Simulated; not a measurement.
# GaN: interstitial H, part 2 of 3

What does interstitial H do to the electrons of GaN? The defect is relaxed in a supercell and its densities are compared with the perfect crystal's.

DFT PBE, scalar-relativistic, plane waves, PAW.

**4. The neutral defect**

The COD entry's cell or inner coordinates are ideal or old and differ from later refinements, so a difference from it is no clean test against experiment.

The input, input.yaml:

```yaml
crystal:
  lattice:
    - [-4.77, 2.753961, 5.166]
    - [4.77, -2.753961, 5.166]
    - [4.77, 8.261882, -5.166]
  atoms:
    - { symbol: Ga, position: [0.8318280742, 0.1623684321, 0.0002532934], spin: 0.2 }
    - { symbol: Ga, position: [0.3309748446, 0.6631641878, 0.0002593667] }
    - { symbol: Ga, position: [0.1627214684, -0.0020362904, 0.1656711562], spin: 0.2 }
    - { symbol: Ga, position: [0.6643998388, 0.4970366914, 0.1672363412] }
    - { symbol: Ga, position: [0.4967125858, 0.8312233352, 0.3334435356] }
    - { symbol: Ga, position: [-0.0022427538, 0.3321369561, 0.3345695828] }
    - { symbol: Ga, position: [0.831039518, 0.6655111976, 0.5008822967] }
    - { symbol: Ga, position: [0.3304122599, 0.1648834552, 0.4996228882] }
    - { symbol: Ga, position: [0.1635243216, 0.4980360469, 0.6670656847] }
    - { symbol: Ga, position: [0.6634498364, -0.0021701592, 0.6659501733] }
    - { symbol: Ga, position: [0.4974167107, 0.3300487069, 0.8332680049] }
    - { symbol: Ga, position: [-0.0026978777, 0.8325591146, 0.8348396421], spin: 0.2 }
    - { symbol: Ga, position: [0.4154483033, 0.0812947568, 0.0002497617] }
    - { symbol: Ga, position: [0.9118592752, 0.5819182895, 0.0002475408] }
    - { symbol: Ga, position: [0.7458112654, 0.9139173439, 0.1676001823] }
    - { symbol: Ga, position: [0.2481479855, 0.4154090905, 0.167238183] }
    - { symbol: Ga, position: [0.0804362299, 0.747927084, 0.3329641502] }
    - { symbol: Ga, position: [0.5835180966, 0.2488691415, 0.3356052318] }
    - { symbol: Ga, position: [0.4142706619, 0.5810064808, 0.4999902514] }
    - { symbol: Ga, position: [0.9145310423, 0.0812628698, 0.5005197719] }
    - { symbol: Ga, position: [0.7477230657, 0.4152170995, 0.667537789] }
    - { symbol: Ga, position: [0.2481609009, 0.9135117027, 0.6648925467] }
    - { symbol: Ga, position: [0.0811729867, 0.2484411899, 0.8332708211] }
    - { symbol: Ga, position: [0.5784561576, 0.7465611708, 0.8329080702] }
    - { symbol: "N", position: [0.0190534881, 0.3557584609, 0.0002526275], spin: 0.06 }
    - { symbol: "N", position: [0.5186018537, 0.8524867936, 0.0002556823] }
    - { symbol: "N", position: [0.35677231, 0.1883496168, 0.1689199003], spin: 0.05 }
    - { symbol: "N", position: [0.8516872824, 0.6863327127, 0.1671039391] }
    - { symbol: "N", position: [0.6858087737, 0.0196882766, 0.3345869399] }
    - { symbol: "N", position: [0.1859749205, 0.5198809405, 0.3334303876] }
    - { symbol: "N", position: [0.019187627, 0.8530132998, 0.4996702024] }
    - { symbol: "N", position: [0.5197685816, 0.3535978505, 0.500829636] }
    - { symbol: "N", position: [0.3514756054, 0.6853557856, 0.6659204363] }
    - { symbol: "N", position: [0.8528014237, 0.1867094342, 0.6670822434] }
    - { symbol: "N", position: [0.6848316416, 0.5194738691, 0.8333929761] }
    - { symbol: "N", position: [0.188105989, 0.0196888532, 0.8315766823], spin: 0.05 }
    - { symbol: "N", position: [0.6038634868, 0.2694648679, 0.0002528113] }
    - { symbol: "N", position: [0.1029080289, 0.765722927, 0.0002534627] }
    - { symbol: "N", position: [0.9336997378, 0.1032212891, 0.1695029377] }
    - { symbol: "N", position: [0.4368558299, 0.6029751435, 0.1671866577] }
    - { symbol: "N", position: [0.2687068013, 0.9366800807, 0.3329133791] }
    - { symbol: "N", position: [0.7702863845, 0.4375332935, 0.3346144035] }
    - { symbol: "N", position: [0.6022585261, 0.7695873773, 0.4997715714] }
    - { symbol: "N", position: [0.1027405727, 0.2700642206, 0.5007441003] }
    - { symbol: "N", position: [0.9360484937, 0.6040247126, 0.667595076] }
    - { symbol: "N", position: [0.4359241366, 0.1031693233, 0.665889919] }
    - { symbol: "N", position: [0.2699339865, 0.4360581369, 0.8333269154] }
    - { symbol: "N", position: [0.7644385158, 0.9339644399, 0.8310091979] }
    - { symbol: H, position: [0.0808153809, 0.0808930314, 0.0002340398], spin: 0.45 }
magnetization:
  spin_polarized: true
basis:
  ecutwfc: 420
  fft_grid_basis: typed
kpoints:
  mp_grid: { grid: [2, 2, 2] }
hamiltonian:
  xc: pbe
  pseudopotentials: { kind: paw }
scf:
  occupations: { method: gaussian, width: 0.05 }
output:
  forces: true
  stress: false
  eigenvalues: true
  bader: true
  write_density: true
  volumetric_format: npy
  populations: true
```

Run with:

```sh
$ dft run input.yaml --threads 8 --pin off --max-ram 16384MiB --backend cpu --events-out ev --progress --plain --runs-dir out
```

Output:

```text
Warning: RAYON_NUM_THREADS=8 ignored (pool sized by the plan → 8); use --threads N
Engine: dft, aarch64-unknown-linux-gnu
Pseudopotentials: kind: paw
Pseudopotential: Ga, paw, valence charge 13, recommended cutoff 420 eV (normal), Ga.paw
Pseudopotential: N, paw, valence charge 5, recommended cutoff 420 eV (normal), N.paw
Pseudopotential: H, paw, valence charge 1, recommended cutoff 420 eV (normal), H.paw
Functional definition: PBE
  parameter kappa = 0.804
  parameter beta = 0.06672455060314922
  exchange = pbe_x(kappa = kappa, mu = beta*pi^2/3)
  correlation = pbe_c(beta = beta)
Crystal: 49 atoms, lattice volume = 542.901 Å³
Basis set: ecut = 420 eV, 10589 PW (Γ), exchange–correlation on 108×108×150 points (8 copies of the dense FFT grid, shifted against one another)
Bands: 267, of which v1, the nominal top of the filled ones, is band 217 counted from 1 (216 counted from 0)
Symmetry: 1 space group operations
Space group: P1 (ITA 1), of the structure as read, at distance tolerance 8.2e-5 Å
Magnetic group: BNS 1.1 (UNI 1), of the structure as read, at distance tolerance 8.2e-5 Å
k-points: 8
Non-local potential: Ga, projectors of the file, l = 0: 2, l = 1: 2, l = 2: 3, l = 3: 1
Non-local potential: N, projectors of the file, l = 0: 2, l = 1: 2, l = 2: 1
Non-local potential: H, projectors of the file, l = 0: 2, l = 1: 1
PAW form: soft (Blöchl's): semilocal exchange-correlation on the pseudo side does not see the compensation charge
PAW one-centre angular grid: Ga, 590 points (default); XC on 64 Gauss nodes
PAW one-centre angular grid: N, 110 points (default); XC on 64 Gauss nodes
PAW one-centre angular grid: H, 110 points (default); XC on 64 Gauss nodes
Initial density: superposition of atomic densities (chi_scale 0.1, normalization cell, long waves kept (reshape's long-wave potential 0.01 eV rms))
Starting moments: Σ|m| = 1.21 μB on 7 of 49 sites
Initial wavefunctions: pseudopotential atomic-orbital guess
Functional: x = pbe(κ = 0.804, μ = 0.2195149727645171), c = pbe(β = 0.06672455060314922)
SCF iter   1: F=—  HF=-100058.758046 eV  |F-HF|=—  |Δ(HF+E_count)|=         —  Δρ=5.43e-2 (↑5.33e-2 ↓5.43e-2)  dr2=5.93e1  dr2_m=2.92e-1  M=1.000 μB ∫|m|=1.013 μB  β_m=0.30  ethr=3.10e-3  ⟨swp⟩=5.9  Hψ=14337  notcnv=0  defer=32
preconditioner: auto → Resta (q_TF=auto, 2.627 Å⁻¹)  ε∞=4.8  [insulator: Δε(μ)=0.358 eV  Ē_g=17.013 eV  σ=0.050 eV  W_gap=1.00  n_scr=166 (ndim 8)  ℏωp=33.2 eV  f_vac=0.000  D(μ)=0.00/eV (n_scr^D=0)  ε∞_Penn≈4.8]
spin=Collinear: Resta preconditioning applied to the charge; magnetization (m = ρ↑ − ρ↓) channel mixes plain (no charge-response kernel on spin).
SCF iter   2: F=—  HF=-100046.736484 eV  |F-HF|=—  |Δ(HF+E_count)|=    1.20e1  Δρ=3.13e-2 (↑3.04e-2 ↓3.13e-2)  dr2=1.76e1  dr2_m=1.46e-1  M=1.000 μB ∫|m|=1.017 μB  β_m=0.30  ethr=3.10e-3  ⟨swp⟩=2.0  Hψ=6070  notcnv=0  defer=684
SCF iter   3: F=—  HF=-100042.698522 eV  |F-HF|=—  |Δ(HF+E_count)|=    4.04e0  Δρ=1.50e-2 (↑1.42e-2 ↓1.50e-2)  dr2=2.27e0  dr2_m=7.10e-2  M=1.000 μB ∫|m|=1.022 μB  β_m=0.30  ethr=3.10e-3  ⟨swp⟩=2.2  Hψ=7098  notcnv=0  defer=684
SCF iter   4: F=—  HF=-100042.391976 eV  |F-HF|=—  |Δ(HF+E_count)|=   3.07e-1  Δρ=3.93e-3 (↑3.93e-3 ↓3.56e-3)  dr2=1.04e-1  dr2_m=3.60e-2  M=1.000 μB ∫|m|=1.029 μB  β_m=0.30  ethr=5.25e-4  ⟨swp⟩=2.0  Hψ=5048  notcnv=0  defer=696
SCF iter   5: F=—  HF=-100042.431192 eV  |F-HF|=—  |Δ(HF+E_count)|=   3.92e-2  Δρ=3.11e-3 (↑3.11e-3 ↓2.73e-3)  dr2=5.06e-2  dr2_m=1.86e-2  M=1.000 μB ∫|m|=1.036 μB  β_m=0.30  ethr=2.41e-5  ⟨swp⟩=1.6  Hψ=3933  notcnv=0  defer=696
SCF iter   6: F=—  HF=-100042.477887 eV  |F-HF|=—  |Δ(HF+E_count)|=   4.67e-2  Δρ=1.48e-3 (↑1.48e-3 ↓1.47e-3)  dr2=1.76e-3  dr2_m=1.02e-2  M=1.000 μB ∫|m|=1.043 μB  β_m=0.30  ethr=1.17e-5  ⟨swp⟩=2.0  Hψ=7152  notcnv=0  defer=696
SCF iter   7: F=—  HF=-100042.480491 eV  |F-HF|=—  |Δ(HF+E_count)|=   2.60e-3  Δρ=1.08e-3 (↑1.08e-3 ↓1.05e-3)  dr2=4.87e-4  dr2_m=5.43e-3  M=1.000 μB ∫|m|=1.048 μB  β_m=0.30  ethr=4.07e-7  ⟨swp⟩=2.0  Hψ=7040  notcnv=0  defer=696
Mixer restart at iter 7: flushing history
spin-set hold released at iteration 7 (site moments contracting): the magnetisation degrees of freedom join the quasi-Newton model from the next iteration; the mixer history was flushed
SCF iter   8: F=—  HF=-100042.482625 eV  |F-HF|=—  |Δ(HF+E_count)|=   2.13e-3  Δρ=7.85e-4 (↑7.85e-4 ↓7.74e-4)  dr2=2.85e-4  dr2_m=2.90e-3  M=1.000 μB ∫|m|=1.053 μB  β_m=0.65  ethr=1.12e-7  ⟨swp⟩=2.1  Hψ=7025  notcnv=0  defer=696
SCF iter   9: F=—  HF=-100042.485974 eV  |F-HF|=—  |Δ(HF+E_count)|=   3.35e-3  Δρ=1.13e-4 (↑8.54e-5 ↓1.13e-4)  dr2=8.37e-5  dr2_m=3.21e-5  M=1.000 μB ∫|m|=1.068 μB  β_m=0.69  ethr=6.59e-8  ⟨swp⟩=3.0  Hψ=7945  notcnv=0  defer=696
SCF iter  10: F=—  HF=-100042.486469 eV  |F-HF|=—  |Δ(HF+E_count)|=   4.96e-4  Δρ=5.32e-5 (↑4.05e-5 ↓5.32e-5)  dr2=2.06e-5  dr2_m=7.50e-6  M=1.000 μB ∫|m|=1.069 μB  β_m=0.74  ethr=1.93e-8  ⟨swp⟩=2.5  Hψ=7398  notcnv=0  defer=696
SCF iter  11: F=—  HF=-100042.486484 eV  |F-HF|=—  |Δ(HF+E_count)|=   1.47e-5  Δρ=2.38e-5 (↑1.77e-5 ↓2.38e-5)  dr2=4.13e-6  dr2_m=1.41e-6  M=1.000 μB ∫|m|=1.070 μB  β_m=0.87  ethr=4.76e-9  ⟨swp⟩=2.5  Hψ=7047  notcnv=0  defer=696
SCF iter  12: F=—  HF=-100042.486489 eV  |F-HF|=—  |Δ(HF+E_count)|=   4.65e-6  Δρ=7.28e-6 (↑7.28e-6 ↓7.10e-6)  dr2=8.93e-7  dr2_m=7.33e-8  M=1.000 μB ∫|m|=1.071 μB  β_m=0.75  ethr=9.55e-10  ⟨swp⟩=2.5  Hψ=7336  notcnv=0  defer=696
SCF iter  13: F=-100042.486489 eV  HF=-100042.486489 eV  |F-HF|=1.75e-8  |Δ(HF+E_count)|=   2.10e-7  Δρ=1.05e-6 (↑1.03e-6 ↓1.05e-6)  dr2=2.82e-8  dr2_m=2.08e-10  M=1.000 μB ∫|m|=1.071 μB  ethr=2.31e-11  ⟨swp⟩=10.1  Hψ=23017  notcnv=0
SCF 1 converged in 13 iterations: F = -100042.486489 eV  dr2 = 2.82e-8
SCF converged after 13 iterations
Magnetization: 1.0000 μB (217.0000 up, 216.0000 down)
Absolute magnetization: 1.0733 μB (∫|ρ↑−ρ↓|, with the PAW one-centre terms)
Spin contamination: 0.0028 ħ² per cell (⟨S²⟩ above its minimum at these occupations)
Per-site moments (μB) at R_I (Å): [(0.004271198983125869, 0.8036566333231298), (0.0011239488731250257, 0.7973752528181582), (0.004277439892875507, 0.8035959068837344), (0.00010937711506789654, 0.8007333623190322), (0.0002792460628087325, 0.8004732328958479), (0.0012265343644618143, 0.7978345140709512), (0.00026691711951866626, 0.8003572687493206), (0.00026706056437894484, 0.8003601066467538), (0.00027944626793031263, 0.8004701949832335), (0.0012270159868323402, 0.7978270297814946), (0.00010935825619159632, 0.8007378966870407), (0.004283397320927738, 0.8036181805902435), (-3.450615453688858e-5, 0.8003481026767469), (0.0056053000628584985, 0.798691548205687), (0.0011052944415582537, 0.7997744069041467), (-6.075238032947762e-5, 0.8004890949728991), (0.0001777604148824997, 0.8003867308866576), (0.004748036558934225, 0.7993291149952569), (0.0001661812363677945, 0.8003302863248689), (0.00016614983143542903, 0.8003249518909183), (0.00017775495890003234, 0.800368474137306), (0.004750606961059987, 0.7993190839875367), (-6.091643999057142e-5, 0.8004869414630024), (0.0011063307667400722, 0.7997633129607095), (0.05625717119854792, 0.798691548205687), (-0.00017126222185478253, 0.8003481026767469), (0.05120773858495675, 0.7993291149952569), (0.00212554707310517, 0.7995352096492957), (0.006483433020731134, 0.799460315470113), (0.00025945608982412744, 0.8004890949728991), (0.0028298736260055353, 0.7996073143145087), (0.002830128753091622, 0.7996146342638888), (0.006487349347235788, 0.7994565384731303), (0.00025990175726890616, 0.8004869414630024), (0.002124323684437764, 0.7995283422709728), (0.05125708970250601, 0.7993190839875367), (0.0028427859108809987, 0.8015316562688969), (0.04947483795044398, 0.7973752528181582), (0.041692165330394916, 0.7978345140709512), (0.0011235883955496026, 0.8003928785563834), (0.0033446991104245823, 0.8010129470758665), (0.007901882588281882, 0.7998006469585826), (0.0017953524744111823, 0.8004350259190095), (0.0017956496316144993, 0.8004333143335284), (0.003349741122255687, 0.8010155478565741), (0.007908767800462032, 0.7998009185968878), (0.0011225450510614432, 0.8003899861136287), (0.041730977179201656, 0.7978270297814946), (0.45271955836290717, 0.8304686786684278)]
Free energy (F): -100042.486489 eV
Harris-Foulkes:  -100042.486489 eV  (|F-HF|=1.75e-8)
Internal energy: -100042.486489 eV  (E = F + TS)
E sigma→0 (E₀):  -100042.486489 eV
Fermi energy:    10.706532 eV
--- Per-component energies (eV) ---
  E_band       = -44.968213
  E_kinetic    = 5961.515097
  E_local      = -46597.655756  (includes V_loc(G=0)·N_el)
  E_nonlocal   = 11389.348035
  E_hartree    = 21469.339423
  E_xc         = -3105.597852
  E_vxc        = -3238.426453  (∫ρ·V_xc dr)
  E_paw        = -50890.126722  (= ΣΔE_a)
  E_vpaw       = -10498.421897  (= ΣTr[D̂ρ^β])
  E_aug_tail   = -0.000466  (compensation charges beyond the density's cutoff)
  E_ewald      = -38269.308248
  E_smearing   = -0.000000  (= −TS)
  E_closure    = -0.000000  (closes the sum)
  Σ components = -100042.486489   (vs F -100042.486489, Δ=0.00e0)
--- Forces (eV/Å), atoms counted from 1 ---
  atom   1  Ga    -0.00662283     0.00412700    -0.00173964
  atom   2  Ga    -0.00194069     0.00095260    -0.00219341
  atom   3  Ga     0.00054667    -0.00786516    -0.00276816
  atom   4  Ga     0.00012000     0.00100328    -0.00063745
  atom   5  Ga     0.00033269     0.00092421     0.00096924
  atom   6  Ga     0.00349663     0.00166752    -0.00215390
  atom   7  Ga    -0.00173317     0.00046630    -0.00048625
  atom   8  Ga    -0.00116937     0.00150049    -0.00052570
  atom   9  Ga    -0.00034328    -0.00074188     0.00093519
  atom  10  Ga     0.00006460    -0.00453452    -0.00236588
  atom  11  Ga    -0.00056598    -0.00073405    -0.00066831
  atom  12  Ga     0.00612206     0.00338073    -0.00293518
  atom  13  Ga     0.00084234    -0.00044838     0.00362035
  atom  14  Ga     0.00060376     0.00007197    -0.00006957
  atom  15  Ga     0.00171742     0.00165123     0.00024668
  atom  16  Ga    -0.00145238    -0.00111624     0.00303590
  atom  17  Ga     0.00046277    -0.00077007    -0.00029388
  atom  18  Ga    -0.00011452     0.00215451    -0.00006674
  atom  19  Ga     0.00025157     0.00045010     0.00025613
  atom  20  Ga    -0.00007723    -0.00064272     0.00035809
  atom  21  Ga     0.00054502    -0.00023530    -0.00007736
  atom  22  Ga    -0.00193211    -0.00076265     0.00016476
  atom  23  Ga    -0.00009862     0.00191019     0.00261944
  atom  24  Ga    -0.00042485    -0.00232173     0.00039300
  atom  25  N      0.00169602    -0.00093291     0.01092798
  atom  26  N     -0.00008900     0.00001457    -0.00167718
  atom  27  N      0.00026083     0.00172908     0.00888692
  atom  28  N     -0.00122978     0.00127678    -0.00318940
  atom  29  N      0.00016306    -0.00118020    -0.00127451
  atom  30  N      0.00076692     0.00096615    -0.00033530
  atom  31  N      0.00055019     0.00137675    -0.00234956
  atom  32  N     -0.00095288    -0.00100191    -0.00243556
  atom  33  N      0.00105078     0.00026068    -0.00144590
  atom  34  N     -0.00061446    -0.00133521    -0.00028955
  atom  35  N     -0.00128997     0.00081420    -0.00330948
  atom  36  N     -0.00101136    -0.00065978     0.00840224
  atom  37  N      0.00173923    -0.00094651    -0.00006699
  atom  38  N     -0.00305528     0.00167405    -0.00565831
  atom  39  N      0.00310501     0.00202091    -0.00564787
  atom  40  N      0.00055551    -0.00087815     0.00155947
  atom  41  N     -0.00000399     0.00056754     0.00062685
  atom  42  N     -0.00079407    -0.00028545     0.00106069
  atom  43  N     -0.00014279     0.00067705     0.00152257
  atom  44  N     -0.00072601    -0.00057782     0.00192205
  atom  45  N     -0.00027113    -0.00018520     0.00063109
  atom  46  N     -0.00006599     0.00080181     0.00123138
  atom  47  N      0.00071089    -0.00003667     0.00111529
  atom  48  N     -0.00035286    -0.00381311    -0.00485777
  atom  49  H      0.00136967    -0.00043301    -0.00099275
  max |Σ_I F_I| component: 2.63e-5 eV/Å
--- Band table (eV; the first three rows and the last of 16) ---
[... 4 lines left out ...]
--- Löwdin populations: 49 sites ---
  site symbol       q [e]    m [muB]
     0     Ga     12.2525    -0.0004
     1     Ga     12.2233     0.0016
     2     Ga     12.2530    -0.0001
     3     Ga     12.2219    -0.0000
     4     Ga     12.2229     0.0006
     5     Ga     12.2243     0.0022
     6     Ga     12.2229     0.0006
     7     Ga     12.2229     0.0006
     8     Ga     12.2229     0.0006
     9     Ga     12.2243     0.0022
    10     Ga     12.2219    -0.0000
    11     Ga     12.2530    -0.0001
    12     Ga     12.2282    -0.0025
    13     Ga     12.2251     0.0128
    14     Ga     12.2230     0.0011
    15     Ga     12.2282    -0.0026
    16     Ga     12.2228     0.0002
    17     Ga     12.2254     0.0122
    18     Ga     12.2228     0.0003
    19     Ga     12.2228     0.0003
    20     Ga     12.2228     0.0002
    21     Ga     12.2254     0.0122
    22     Ga     12.2282    -0.0026
    23     Ga     12.2230     0.0011
    24      N      5.7286     0.0652
    25      N      5.7390    -0.0001
    26      N      5.7281     0.0592
    27      N      5.7396     0.0027
    28      N      5.7393     0.0083
    29      N      5.7385     0.0004
    30      N      5.7391     0.0035
    31      N      5.7391     0.0035
    32      N      5.7393     0.0083
    33      N      5.7385     0.0004
    34      N      5.7396     0.0027
    35      N      5.7281     0.0592
    36      N      5.7360     0.0051
    37      N      5.7344     0.0625
    38      N      5.7344     0.0532
    39      N      5.7396     0.0016
    40      N      5.7358     0.0057
    41      N      5.7390     0.0099
    42      N      5.7394     0.0024
    43      N      5.7394     0.0024
    44      N      5.7358     0.0057
    45      N      5.7390     0.0099
    46      N      5.7396     0.0016
    47      N      5.7344     0.0532
    48      H      0.9523     0.5213
  spilling = 0.002080 (of n_electrons = 433.000000)
--- Bader charges: 49 sites ---
  site symbol  charge [e]  shift [e]    m [muB]
     0     Ga      1.5652     0.0115     0.0105
     1     Ga      1.5739     0.0127     0.0027
     2     Ga      1.5643     0.0114     0.0107
     3     Ga      1.5736     0.0124     0.0004
     4     Ga      1.5727     0.0124     0.0009
     5     Ga      1.5725     0.0128     0.0030
     6     Ga      1.5724     0.0124     0.0009
     7     Ga      1.5724     0.0124     0.0009
     8     Ga      1.5727     0.0124     0.0009
     9     Ga      1.5725     0.0128     0.0030
    10     Ga      1.5736     0.0124     0.0004
    11     Ga      1.5643     0.0114     0.0107
    12     Ga      1.5715     0.0122    -0.0005
    13     Ga      1.5718     0.0131     0.0136
    14     Ga      1.5735     0.0126     0.0025
    15     Ga      1.5719     0.0123    -0.0006
    16     Ga      1.5719     0.0124     0.0005
    17     Ga      1.5698     0.0129     0.0117
    18     Ga      1.5724     0.0124     0.0004
    19     Ga      1.5724     0.0124     0.0004
    20     Ga      1.5719     0.0124     0.0005
    21     Ga      1.5698     0.0129     0.0117
    22     Ga      1.5718     0.0123    -0.0006
    23     Ga      1.5735     0.0127     0.0025
    24      N     -1.5472     0.0120     0.0720
    25      N     -1.5713     0.0124    -0.0002
    26      N     -1.5471     0.0120     0.0663
    27      N     -1.5716     0.0126     0.0029
    28      N     -1.5710     0.0126     0.0083
    29      N     -1.5711     0.0124     0.0004
    30      N     -1.5714     0.0126     0.0038
    31      N     -1.5714     0.0126     0.0038
    32      N     -1.5710     0.0127     0.0083
    33      N     -1.5711     0.0124     0.0004
    34      N     -1.5716     0.0126     0.0029
    35      N     -1.5471     0.0120     0.0664
    36      N     -1.5682     0.0123     0.0037
    37      N     -1.5533     0.0126     0.0613
    38      N     -1.5539     0.0125     0.0521
    39      N     -1.5723     0.0125     0.0016
    40      N     -1.5676     0.0123     0.0042
    41      N     -1.5708     0.0126     0.0101
    42      N     -1.5718     0.0124     0.0025
    43      N     -1.5717     0.0124     0.0025
    44      N     -1.5676     0.0123     0.0042
    45      N     -1.5708     0.0126     0.0101
    46      N     -1.5723     0.0125     0.0016
    47      N     -1.5538     0.0125     0.0521
    48      H     -0.1353     0.0004     0.4715
  estimated error of the sums over rays = 4.8e-4 e
```

It took 3.6 min on 8 threads of Arm Neoverse N1, shared host; peak memory 5.6 GiB.

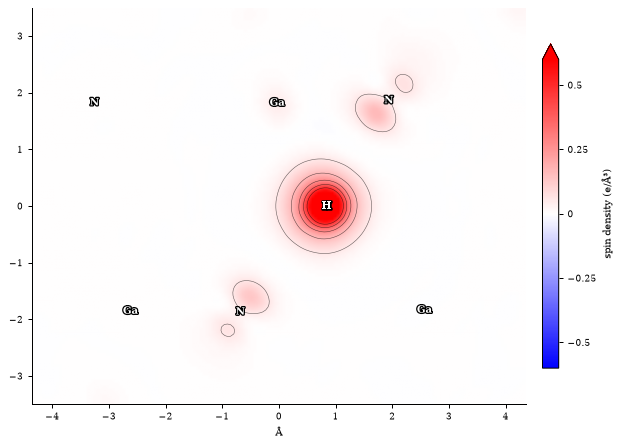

Spin density (up less down): a map on a plane through the defect site (centre) and two of its neighbours.

What does the spin density show?

The supercell carries 1.0 μB. The unpaired spin is localised: about 90 % lies on the atoms within 3.2 Å of the site, which are 30 % of all atoms; mostly on one H atom 0.8 Å from the site (45 %), three N atoms 2.7 Å from the site (20 % together) and three N atoms 2.0 Å from the site (15 % together).

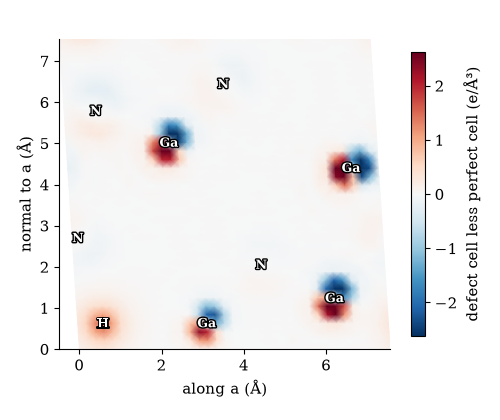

Density of the defect cell less that of the perfect one in a lattice plane of the grid's cell (edges 7.55 and 7.55 Å, at 0.000 of the third edge), which holds Ga and N and H; moved atoms show as pairs of gain and loss.

[end of part 2 of 3]
